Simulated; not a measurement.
# PrSb: single-point calculation

The run: single-point calculation of PrSb (P4/mmm, 2 atoms in the cell). Method and program: DFT PBE+U, scalar-relativistic, plane waves, PAW, Ueff = 5 eV on Pr f, no spin polarisation.

The structure derives from an entry of the Crystallography Open Database. It belongs to a series of runs on one base structure; here: no spin polarisation. Figures and captions count atoms from 1; the log counts them from 0 in places.

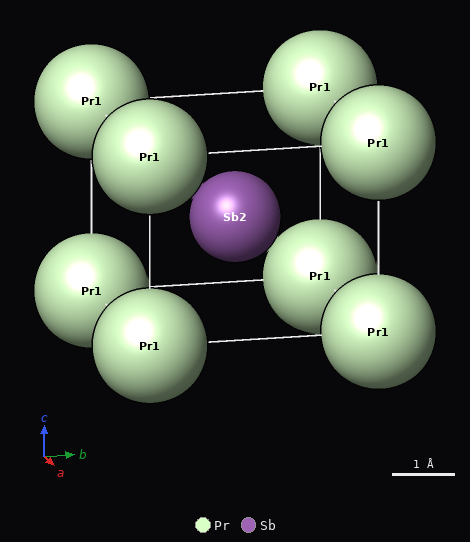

Fig. 1: The structure as given in the input (spheres-only view of the cell of the calculation, seen slightly off an axis; atoms are numbered from 1 in the order of the input). An atom can appear more than once, as a periodic image.

Input file:
```yaml
crystal:
  lattice:
    - [3.8599993172, 0.0, 0.0]
    - [0.0, 3.8599993172, 0.0]
    - [0.0, 0.0, 3.1869994362]
  atoms:
    - { symbol: Pr, position: [0.0, 0.0, 0.0] }
    - { symbol: Sb, position: [0.5, 0.5, 0.5] }
basis:
  ecutwfc: 420
  ecutrho_ratio: 4
kpoints:
  mp_grid: { grid: [8, 8, 10] }
hamiltonian:
  xc: pbe
  hubbard: { sites: [{ species: Pr, l: f, u_eff: 5.0 }] }
scf:
  occupations: { method: gaussian, width: 0.05 }
output:
  forces: true
  stress: true
  eigenvalues: true
  populations: true
  hubbard: { sites: [{ species: Pr, l: f }] }
```

Run as:
```bash
dft run input.yaml --threads 4 --pin off --max-ram 9216MiB --backend cpu --events-out ev --progress --plain --runs-dir out
```

Output:
```
Pr: projections on atomic orbitals take those of the free atom [Kr 4d10] 4f3 5s2 5p6 5d0 6s2, of charge +0.00 (hamiltonian.pseudopotentials.projection_atoms); the dataset's partial waves leave at most 1.4e-3 of an orbital's norm unspanned inside its sphere
Sb: projections on atomic orbitals take those of the free atom [Kr] 4d10 5s2 5p3, of charge +0.00 (hamiltonian.pseudopotentials.projection_atoms); the dataset's partial waves leave at most 3.6e-6 of an orbital's norm unspanned inside its sphere
band count auto-derived: 23, from the close of a first SCF at 18 (N_el = 28.0; filled up to band 14; 18 by the electrons, moments and atoms)
Engine: dft, aarch64-unknown-linux-gnu
Pseudopotentials: kind: paw
Pseudopotential: Pr, paw, valence charge 13, recommended cutoff 420 eV (normal), Pr.paw
Pseudopotential: Sb, paw, valence charge 15, recommended cutoff 420 eV (normal), Sb.paw
Functional definition: PBE
  parameter kappa = 0.804
  parameter beta = 0.06672455060314922
  exchange = pbe_x(kappa = kappa, mu = beta*pi^2/3)
  correlation = pbe_c(beta = beta)
Crystal: 2 atoms, lattice volume = 47.485 Å³
Basis set: ecut = 420 eV, 939 PW (Γ), exchange–correlation on 54×54×48 points (8 copies of the dense FFT grid, shifted against one another)
Bands: 18, of which v1, the nominal top of the filled ones, is band 14 counted from 1 (13 counted from 0)
Symmetry: 16 space group operations
Space group: P4/mmm (ITA 123), of the structure as read, at distance tolerance 3.6e-5 Å
k-points: 90 of 640
Non-local potential: Pr, projectors of the file, l = 0: 3, l = 1: 2, l = 2: 2, l = 3: 3
Non-local potential: Sb, projectors of the file, l = 0: 2, l = 1: 2, l = 2: 2, l = 3: 2
PAW form: soft (Blöchl's): semilocal exchange-correlation on the pseudo side does not see the compensation charge
PAW one-centre angular grid: Pr, 590 points (default); XC on 64 Gauss nodes
PAW one-centre angular grid: Sb, 590 points (default); XC on 64 Gauss nodes
Initial density: superposition of atomic densities (chi_scale 0.1, normalization cell, long waves kept (reshape's long-wave potential 0.00 eV rms))
Initial wavefunctions: pseudopotential atomic-orbital guess
Functional: x = pbe(κ = 0.804, μ = 0.2195149727645171), c = pbe(β = 0.06672455060314922)
SCF iter   1: F=—  HF=-13416.552429 eV  |F-HF|=—  |Δ(HF+E_count)|=         —  Δρ=8.27e-2  dr2=4.05e0  ethr=3.10e-3  ⟨swp⟩=5.4  Hψ=6757  notcnv=0
preconditioner: auto → Kerker (q_TF=auto, 2.498 Å⁻¹)  [metal: Δε(μ)=0.001 eV  Ē_g=15.820 eV  σ=0.050 eV  W_gap=0.01  n_scr=10 (ndim 8)  ℏωp=27.5 eV  f_vac=0.000  D(μ)=15.86/eV (n_scr^D=362)]
SCF iter   2: F=—  HF=-13415.898944 eV  |F-HF|=—  |Δ(HF+E_count)|=   6.53e-1  Δρ=7.20e-2  dr2=4.36e0  ethr=3.10e-3  ⟨swp⟩=3.0  Hψ=4222  notcnv=0  defer=5
SCF iter   3: F=—  HF=-13416.181877 eV  |F-HF|=—  |Δ(HF+E_count)|=   2.83e-1  Δρ=9.01e-2  dr2=3.07e0  ethr=3.10e-3  ⟨swp⟩=3.6  Hψ=5490  notcnv=0  defer=1
SCF iter   4: F=—  HF=-13416.173049 eV  |F-HF|=—  |Δ(HF+E_count)|=   8.83e-3  Δρ=4.48e-2  dr2=9.68e-1  ethr=3.10e-3  ⟨swp⟩=3.5  Hψ=4444  notcnv=0
SCF iter   5: F=—  HF=-13416.531855 eV  |F-HF|=—  |Δ(HF+E_count)|=   3.59e-1  Δρ=5.19e-2  dr2=1.37e0  ethr=3.10e-3  ⟨swp⟩=2.8  Hψ=3144  notcnv=0
SCF iter   6: F=—  HF=-13416.435377 eV  |F-HF|=—  |Δ(HF+E_count)|=   9.65e-2  Δρ=1.12e-2  dr2=5.73e-2  ethr=3.10e-3  ⟨swp⟩=4.0  Hψ=5514  notcnv=0
SCF iter   7: F=—  HF=-13416.496693 eV  |F-HF|=—  |Δ(HF+E_count)|=   6.13e-2  Δρ=1.05e-2  dr2=5.14e-2  ethr=2.05e-4  ⟨swp⟩=4.4  Hψ=3150  notcnv=0
SCF iter   8: F=—  HF=-13416.506314 eV  |F-HF|=—  |Δ(HF+E_count)|=   9.62e-3  Δρ=3.02e-3  dr2=4.66e-3  ethr=1.84e-4  ⟨swp⟩=3.7  Hψ=2679  notcnv=0
SCF iter   9: F=—  HF=-13416.507519 eV  |F-HF|=—  |Δ(HF+E_count)|=   1.20e-3  Δρ=1.79e-3  dr2=1.56e-3  ethr=1.66e-5  ⟨swp⟩=2.2  Hψ=2142  notcnv=0  defer=1
SCF iter  10: F=—  HF=-13416.507411 eV  |F-HF|=—  |Δ(HF+E_count)|=   1.08e-4  Δρ=4.08e-4  dr2=8.12e-5  ethr=5.56e-6  ⟨swp⟩=1.1  Hψ=1668  notcnv=0  defer=1
SCF iter  11: F=—  HF=-13416.507416 eV  |F-HF|=—  |Δ(HF+E_count)|=   4.63e-6  Δρ=6.69e-5  dr2=1.95e-6  ethr=2.90e-7  ⟨swp⟩=2.0  Hψ=2005  notcnv=0
SCF iter  12: F=—  HF=-13416.507419 eV  |F-HF|=—  |Δ(HF+E_count)|=   3.15e-6  Δρ=3.66e-5  dr2=4.33e-7  ethr=6.97e-9  ⟨swp⟩=2.0  Hψ=2916  notcnv=0
SCF iter  13: F=—  HF=-13416.507419 eV  |F-HF|=—  |Δ(HF+E_count)|=   1.77e-9  Δρ=2.12e-5  dr2=2.04e-7  ethr=1.55e-9  ⟨swp⟩=1.3  Hψ=1834  notcnv=0
SCF iter  14: F=-13416.507419 eV  HF=-13416.507419 eV  |F-HF|=7.40e-9  |Δ(HF+E_count)|=   9.83e-9  Δρ=4.53e-6  dr2=8.82e-9  ethr=3.57e-10  ⟨swp⟩=6.4  Hψ=7993  notcnv=0
SCF 1, on 18 bands, converged in 14 iterations: F = -13416.507419 eV; the run's SCF on all bands comes behind
  greatest PAW one-centre occupation: 0.996 electrons in one spin orbital (limit 2), on the Sb atom at site 1 (counted from 0), in its partial waves of l = 2
The result of the SCF on 18 bands, without a stress, told ahead of the SCF on all bands, whose result is the run's:
SCF converged after 14 iterations
Free energy (F): -13416.507419 eV
Harris-Foulkes:  -13416.507419 eV  (|F-HF|=7.40e-9)
Internal energy: -13416.493554 eV  (E = F + TS)
E sigma→0 (E₀):  -13416.500486 eV
Entropy (-TS):   -0.013865 eV (-6.932 meV/atom)
Fermi energy:    15.950385 eV
--- Per-component energies (eV) ---
  E_band       = -52.609888
  E_kinetic    = 564.025304
  E_local      = -1763.879497  (includes V_loc(G=0)·N_el)
  E_nonlocal   = 419.819613
  E_hartree    = 785.487850
  E_xc         = -368.190459
  E_vxc        = -349.897691  (∫ρ·V_xc dr)
  E_hubbard    = 2.833178  (on-site DFT+U / exact-exchange correction)
  E_vhub       = -0.102777  (the Hubbard potential's part of the band-sum identity)
  E_paw        = -10216.582783  (= ΣΔE_a)
  E_vpaw       = -493.552060  (= ΣTr[D̂ρ^β])
  E_aug_tail   = -0.000001  (compensation charges beyond the density's cutoff)
  E_ewald      = -2840.006760
  E_smearing   = -0.013865  (= −TS)
  E_closure    = 0.000000  (closes the sum)
  Σ components = -13416.507419   (vs F -13416.507419, Δ=0.00e0)
--- Forces (eV/Å), atoms counted from 1 ---
  atom   1  Pr     0.00000000    -0.00000000     0.00000000
  atom   2  Sb     0.00000000     0.00000000     0.00000000
  max |Σ_I F_I| component: 2.52e-29 eV/Å
--- Band table (eV; the first three rows and the last of 90) ---
  k-point 0: bands = ["-19.9684", "-12.8061", "-12.7056", "-12.7056", "-12.6454", "-12.6317", "-1.9843", "-1.9843", "-0.9747", "4.6971", "14.4538", "14.8939", "15.0522", "15.0522", "16.8316", "16.8316", "18.3142", "18.4599"]
  k-point 1: bands = ["-19.9442", "-12.7936", "-12.7100", "-12.7100", "-12.6448", "-12.6310", "-1.9547", "-1.9547", "-1.2286", "4.9007", "14.5670", "15.0220", "15.0220", "15.1256", "16.8135", "16.8135", "17.9453", "18.2821"]
  k-point 2: bands = ["-19.8813", "-12.7611", "-12.7214", "-12.7214", "-12.6432", "-12.6292", "-1.8759", "-1.8759", "-1.8304", "5.4535", "14.6445", "14.8947", "14.9079", "14.9079", "16.6774", "16.6774", "17.7601", "18.2247"]
  k-point 89: bands = ["-19.6526", "-12.7608", "-12.7608", "-12.6629", "-12.6587", "-12.5987", "-2.8308", "-2.0373", "-2.0373", "8.6414", "10.7826", "11.4420", "11.4420", "15.9996", "15.9996", "18.3306", "18.6151", "18.6151"]
Bands: 23, of which v1, the nominal top of the filled ones, is band 14 counted from 1 (13 counted from 0)
Initial density: handed on by an earlier stage of this run
iter 1 solved again at ethr=1.91e-7 eV; its pass at ethr=3.10e-3 eV (dr2=5.35e-5 eV) is discarded
SCF iter   1: F=—  HF=-13416.507419 eV  |F-HF|=—  |Δ(HF+E_count)|=         —  Δρ=4.86e-6  dr2=1.10e-8  ethr=1.91e-7  ⟨swp⟩=3.0  Hψ=14134  notcnv=0
eigensolver tolerance schedule: the retry pair's looser diagonalisation over-reported the residual by 4847.79 of it (diagonalisation noise at 0.43 of the residual, at the tolerance the schedule requests for it); recorded, not acted on — ethr = c·dr2/N_el stays at c = 1.0e-1
preconditioner: auto → Kerker (q_TF=auto, 2.498 Å⁻¹)  [metal: Δε(μ)=0.001 eV  Ē_g=11.255 eV  σ=0.050 eV  W_gap=0.01  n_scr=10 (ndim 8)  ℏωp=21.6 eV  f_vac=0.000  D(μ)=11.09/eV (n_scr^D=226)]
SCF iter   2: F=-13416.507419 eV  HF=-13416.507419 eV  |F-HF|=3.77e-8  |Δ(HF+E_count)|=   9.80e-8  Δρ=9.09e-6  dr2=3.96e-8  ethr=3.94e-11  ⟨swp⟩=6.8  Hψ=9302  notcnv=0
SCF 2 converged in 2 iterations: F = -13416.507419 eV  dr2 = 3.96e-8
```

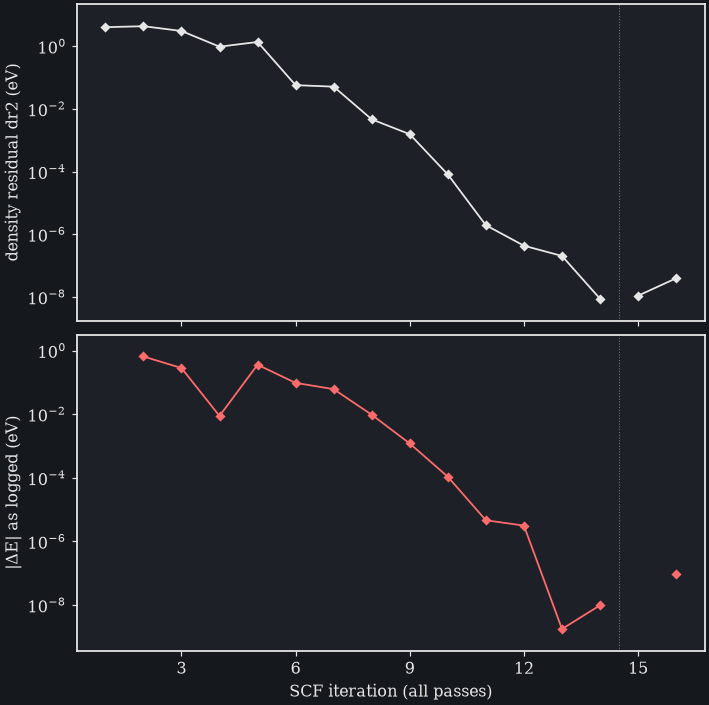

Fig. 2: Convergence of the self-consistent field: density residual dr2 and size of the energy change against the SCF iteration. The dotted line parts a first SCF on fewer bands from the closing SCF on all bands, which starts from the first one's density. The passes take 14 and 2 iterations.

```
SCF converged after 16 iterations (14 of them on 18 bands)
Free energy (F): -13416.507419 eV
Harris-Foulkes:  -13416.507419 eV  (|F-HF|=3.77e-8)
Internal energy: -13416.493554 eV  (E = F + TS)
E sigma→0 (E₀):  -13416.500487 eV
Entropy (-TS):   -0.013864 eV (-6.932 meV/atom)
Fermi energy:    15.950302 eV
--- Per-component energies (eV) ---
  E_band       = -52.610744
  E_kinetic    = 564.024975
  E_local      = -1763.887315  (includes V_loc(G=0)·N_el)
  E_nonlocal   = 419.825530
  E_hartree    = 785.492154
  E_xc         = -368.189710
  E_vxc        = -349.896687  (∫ρ·V_xc dr)
  E_hubbard    = 2.833159  (on-site DFT+U / exact-exchange correction)
  E_vhub       = -0.102738  (the Hubbard potential's part of the band-sum identity)
  E_paw        = -10216.585587  (= ΣΔE_a)
  E_vpaw       = -493.554954  (= ΣTr[D̂ρ^β])
  E_aug_tail   = -0.000001  (compensation charges beyond the density's cutoff)
  E_ewald      = -2840.006760
  E_smearing   = -0.013864  (= −TS)
  E_closure    = -0.000000  (closes the sum)
  Σ components = -13416.507419   (vs F -13416.507419, Δ=0.00e0)
--- Forces (eV/Å), atoms counted from 1 ---
  atom   1  Pr     0.00000000     0.00000000     0.00000000
  atom   2  Sb     0.00000000     0.00000000     0.00000000
  max |Σ_I F_I| component: 1.97e-31 eV/Å
--- Stress (GPa, compression-positive) ---
       16.924538       0.000000       0.000000
        0.000000      16.924538       0.000000
        0.000000       0.000000      12.884735
  P = ⅓ Tr σ = 15.5779 GPa (155.779 kbar)
--- Band table (eV; the first three rows and the last of 90) ---
  k-point 0: bands = ["-19.9684", "-12.8061", "-12.7056", "-12.7056", "-12.6454", "-12.6317", "-1.9844", "-1.9844", "-0.9748", "4.6971", "14.4538", "14.8939", "15.0521", "15.0521", "16.8315", "16.8315", "18.3141", "18.4598", "18.5246", "18.5246", "18.8068", "18.8352", "20.1529"]
  k-point 1: bands = ["-19.9443", "-12.7937", "-12.7100", "-12.7100", "-12.6448", "-12.6310", "-1.9548", "-1.9548", "-1.2287", "4.9007", "14.5669", "15.0219", "15.0219", "15.1256", "16.8135", "16.8135", "17.9453", "18.2819", "18.4316", "18.4316", "18.8130", "18.8969", "19.7535"]
  k-point 2: bands = ["-19.8813", "-12.7611", "-12.7214", "-12.7214", "-12.6432", "-12.6292", "-1.8760", "-1.8760", "-1.8305", "5.4535", "14.6445", "14.8946", "14.9078", "14.9078", "16.6773", "16.6773", "17.7600", "18.2246", "18.3004", "18.3004", "18.7448", "19.1138", "19.7859"]
  k-point 89: bands = ["-19.6526", "-12.7608", "-12.7608", "-12.6629", "-12.6587", "-12.5988", "-2.8309", "-2.0374", "-2.0374", "8.6414", "10.7826", "11.4420", "11.4420", "15.9995", "15.9995", "18.3305", "18.6150", "18.6150", "18.6881", "18.8379", "20.8883", "20.8883", "21.9757"]
Occupation matrices written to [file]
--- Löwdin populations: 2 sites ---
  site symbol       q [e]
     0     Pr     13.4690
     1     Sb     14.4926
  spilling = 0.001373 (of n_electrons = 28.000000)
--- Occupation matrices: 1 shell (run DFT+U table (all-electron-ortho-atomic); ε = 2.00e-2, under-converged) ---
  Pr0 f_4F: site group D4h (4/mmm)
  Pr0 f_4F -      Tr n = 1.1539  λ = 0.008 0.009 0.010 0.010 0.036 0.541 0.541  [4× z3 0.25 Eu(0.50) | xyz 1.00 B1u(1.00) | 2× xz2 0.34 Eu(1.00)]
  Tr n, λ and their labels are of the run-group-symmetrised matrices; stabiliser: 32 of 32 elements of G0×{1,Θ} (closed), max defect 9.2e-16 at τ = 1.2e-2
```

File populations.tsv:
```
# site	symbol	l	j	q
# orbitals = lowdin
# n_electrons = 28.000000
# spilling = 0.001373
# projection_atom_Pr: [Kr 4d10] 4f3 5s2 5p6 5d0 6s2
# projection_atom_Sb: [Kr] 4d10 5s2 5p3
0	Pr	0_5S	-	1.919826
0	Pr	0_6S	-	0.406923
0	Pr	1_5P	-	5.930715
0	Pr	2_5D	-	2.866379
0	Pr	3_4F	-	2.345126
1	Sb	0_5S	-	1.357836
1	Sb	1_5P	-	3.145654
1	Sb	2_4D	-	9.989112
```

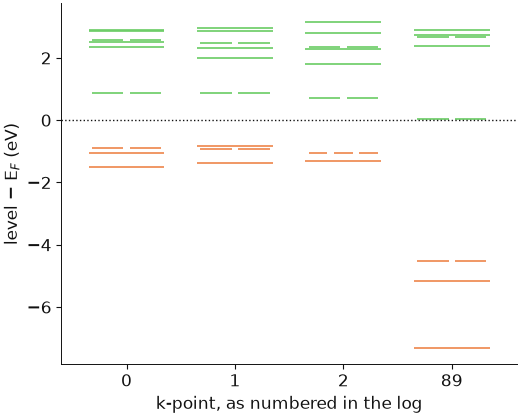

Fig. 3: Kohn–Sham levels near the Fermi level (dotted) at the few k-points that the log prints; levels within 0.02 eV of each other stand side by side. The system is metallic on the full mesh.

Results in brief:

```tsv
quantity	value
outcome	converged
space group (tolerance 0.01 Å)	P4/mmm (123)
electrons treated	28
free energy	−13416.5074 eV
Fermi energy	15.950 eV
gap on the k-point mesh	none (metallic)
pressure	15.58 GPa
largest force (length of the vector)	under 0.001 eV/Å
hardware	4 threads of Arm Neoverse V1, 24 GiB of memory available, shared host
wall time	5 s (CPU time 19 s)
peak memory	0.49 GiB
```

Notes:

The f shell of Pr is treated without spin polarisation or localised f states, so volume, moduli and energies can differ much from those of the real material. DFT+U on an f shell has many self-consistent states, and spin–orbit coupling is left out here. The cell is under a pressure of 15.6 GPa at this level, so it is not at its equilibrium volume.
